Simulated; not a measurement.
# Relaxation around Cs on the Na site in Na₂MoO₄

Cs on the Na site in Na₂MoO₄, a crystal with space group Fd3̄m: charge state −1, in a supercell of 56 atoms whose total spin moment was set to 1 μB. The atoms were relaxed with PBEsol.

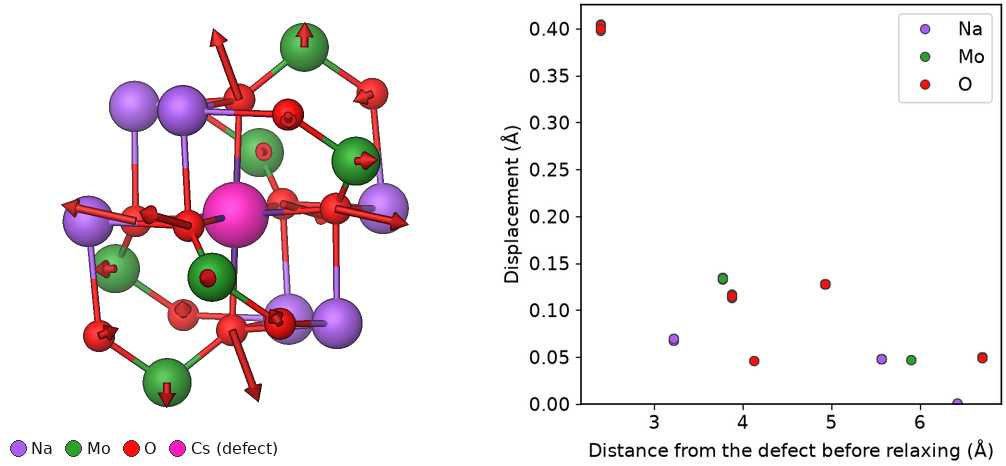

Left: the surroundings of the defect before relaxing, with arrows 4 times as long as the displacements. Right: how far each other atom moves.

The nearest neighbours of the Cs atom are six O. Their distance from it grows from 2.39 to 2.76 Å on average. The largest displacement of another atom is 0.41 Å; beyond 4.5 Å, half the shortest distance between a defect and its periodic image, no atom moves by more than 0.13 Å.

Run time: 100 s on 4 threads of Arm Neoverse V1, shared host (relaxation of atoms, PBEsol, spin-polarised, CsNa15Mo8O32, 56 atoms, charge -1, k-mesh 1×1×1, cutoff 420 eV).
